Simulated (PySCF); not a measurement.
# CSe (SMILES [C][Se]) at wB97X/cc-pVTZ

Aim: the vertical singlet–triplet gap of CSe at wB97X/cc-pVTZ, from 2 runs. Input form: a Python script.

The calculation is run with PySCF 2.14.0.

4 further runs of the same task are left out: 4 set aside as unsound or not needed.

## (1) The system as given

CSe: 2 atoms, total charge 0, spin state singlet. As SMILES, `[C][Se]`. Geometry: relaxed at PBE0-D4/def2-TZVP.

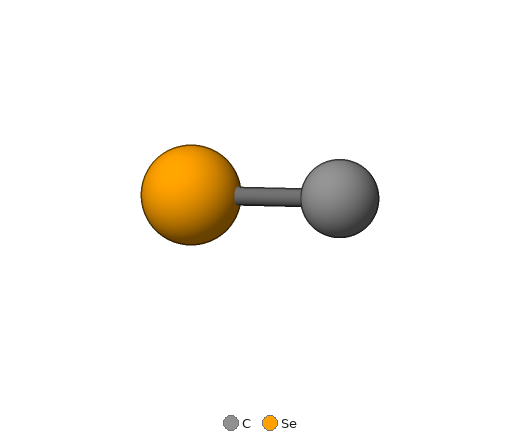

The structure, seen from a chosen angle (carbon grey, selenium orange).

## (2) A single-point energy at wB97X/cc-pVTZ

calc.py reads:

```python
from pyscf import gto, dft

mol = gto.Mole()
mol.atom = '''
C      0.000000     0.000000    -0.008520
Se     0.000000     0.000000     1.662780
'''
mol.verbose = 3
mol.max_memory = 1860
mol.spin = 0
mol.basis = 'cc-pvtz'
mol.build()

calc0 = dft.RKS(mol, xc='wb97x')
calc0.conv_tol = 1e-10
calc0.grids.level = 5
calc0.kernel()
if not calc0.converged:
    calc0 = calc0.newton().run(calc0.mo_coeff, calc0.mo_occ)

energy = calc0.e_tot
print('E(%s) = %.9f' % ('WB97X', energy))
```

The run is started by

```console
$ OMP_NUM_THREADS=1 python calc.py
```

Log:

```text
converged SCF energy = -2439.62769646191
E(WB97X) = -2439.627696462
```

It took 12 s on 1 thread of Arm Neoverse V2, shared host; peak memory 0.34 GiB.

## (3) The triplet, same level

start.xyz reads:

```xyz
2

C      0.000000     0.000000    -0.008520
Se     0.000000     0.000000     1.662780
```

job.py reads:

```python
from pyscf import gto, dft

mol = gto.M(
    atom='start.xyz',
    basis='cc-pvtz',
    spin=2,
    max_memory=1860,
    verbose=4,
    charge=0,
)

mf = dft.UKS(mol)
mf.xc = 'wb97x'
mf.grids.level = 5
mf.conv_tol = 1e-10
mf.kernel()
if not mf.converged:
    mf = mf.newton().run(mf.mo_coeff, mf.mo_occ)

e_tot = mf.e_tot
print(f'total energy: {e_tot:.8f} hartree')
```

The run is started by

```console
$ OMP_NUM_THREADS=1 python job.py
```

Log:

```text
PySCF version 2.14.0

[INPUT] num. atoms = 2
[INPUT] num. electrons = 40
[INPUT] charge = 0
[INPUT] spin (= nelec alpha-beta = 2S) = 2
[INPUT] symmetry False subgroup None
[INPUT] Mole.unit = angstrom
[INPUT] Symbol           X                Y                Z      unit          X                Y                Z       unit  Magmom
[INPUT]  1 C      0.000000000000   0.000000000000  -0.008520000000 AA    0.000000000000   0.000000000000  -0.016100466581 Bohr   0.0
[INPUT]  2 Se     0.000000000000   0.000000000000   1.662780000000 AA    0.000000000000   0.000000000000   3.142198805404 Bohr   0.0

nuclear repulsion = 64.5917256193861
number of shells = 19
number of NR pGTOs = 153
number of NR cGTOs = 73
basis = cc-pvtz
ecp = {}

******** <class 'pyscf.dft.uks.UKS'> ********
method = UKS
initial guess = minao
damping factor = 0
level_shift factor = 0
DIIS = <class 'pyscf.scf.diis.CDIIS'>
diis_start_cycle = 1
diis_space = 8
diis_damp = 0
SCF conv_tol = 1e-10
SCF conv_tol_grad = None
SCF max_cycles = 50
direct_scf = True
direct_scf_tol = 1e-13
number electrons alpha = 21  beta = 19
XC library pyscf.dft.libxc version 7.0.0
    S. Lehtola, C. Steigemann, M. J.T. Oliveira, and M. A.L. Marques.,  SoftwareX 7, 1–5 (2018)
XC functionals = wb97x
radial grids:
    Treutler-Ahlrichs [JCP 102, 346 (1995); DOI:10.1063/1.469408] (M4) radial grids

becke partition: Becke, JCP 88, 2547 (1988); DOI:10.1063/1.454033
pruning grids: <function nwchem_prune>
grids dens level: 5
symmetrized grids: False
atomic radii adjust function: <function treutler_atomic_radii_adjust>
small_rho_cutoff = 0
Set gradient conv threshold to 1e-05
tot grids = 87720
init E= -2438.77343754664

[... the frontier-level lines of each cycle are left out ...]



cycle= 1 E= -2439.4841561305  delta_E= -0.711  |g|= 0.229  |ddm|= 1.17
cycle= 2 E= -2439.49114298326  delta_E= -0.00699  |g|= 0.222  |ddm|= 0.357
cycle= 3 E= -2439.51819750422  delta_E= -0.0271  |g|= 0.0647  |ddm|= 0.159
cycle= 4 E= -2439.52087667877  delta_E= -0.00268  |g|= 0.0242  |ddm|= 0.0516
cycle= 5 E= -2439.52235177365  delta_E= -0.00148  |g|= 0.011  |ddm|= 0.0479
cycle= 6 E= -2439.5229714005  delta_E= -0.00062  |g|= 0.00711  |ddm|= 0.0321
cycle= 7 E= -2439.52336820741  delta_E= -0.000397  |g|= 0.00462  |ddm|= 0.0301
cycle= 8 E= -2439.52357757595  delta_E= -0.000209  |g|= 0.00231  |ddm|= 0.0257
cycle= 9 E= -2439.52363675229  delta_E= -5.92e-05  |g|= 0.000627  |ddm|= 0.02
cycle= 10 E= -2439.52363799486  delta_E= -1.24e-06  |g|= 0.000214  |ddm|= 0.00212
cycle= 11 E= -2439.5236380953  delta_E= -1e-07  |g|= 9.81e-05  |ddm|= 0.000369
cycle= 12 E= -2439.5236381306  delta_E= -3.53e-08  |g|= 5.8e-05  |ddm|= 0.000252
cycle= 13 E= -2439.5236381378  delta_E= -7.2e-09  |g|= 2.26e-05  |ddm|= 0.000108
cycle= 14 E= -2439.52363814012  delta_E= -2.32e-09  |g|= 6.25e-06  |ddm|= 8.77e-05
cycle= 15 E= -2439.52363814024  delta_E= -1.15e-10  |g|= 1.63e-06  |ddm|= 2.24e-05
cycle= 16 E= -2439.52363814024  delta_E= -5.91e-12  |g|= 5.53e-07  |ddm|= 5.17e-06
Extra cycle  E= -2439.52363814024  delta_E= -3.64e-12  |g|= 3.2e-07  |ddm|= 8.77e-07
converged SCF energy = -2439.52363814024  <S^2> = 2.0785117  2S+1 = 3.0518924
total energy: -2439.52363814 hartree
```

Wall time 23 s (1 thread of Arm Neoverse V2, shared host); peak memory 0.35 GiB.

## (4) Outcome

At wB97X/cc-pVTZ:

| quantity | value |
| --- | --- |
| singlet: total energy | -2439.62770 Eh |
| singlet: dipole moment | 2.16 D |
| singlet: HOMO energy | -11.00 eV |
| singlet: LUMO energy | -0.22 eV |
| singlet: HOMO–LUMO gap | 10.78 eV |
| triplet: total energy | -2439.52364 Eh |
| triplet: dipole moment | 0.33 D |
| triplet: HOMO energy (highest over α and β) | -7.68 eV |
| triplet: LUMO energy (lowest over α and β) | -2.93 eV |
| triplet: ⟨S²⟩ | 2.079 |
| vertical energy of the triplet above the singlet | 2.832 eV |

In words: At this shape the triplet lies 2.83 eV (65 kcal/mol) above the singlet.
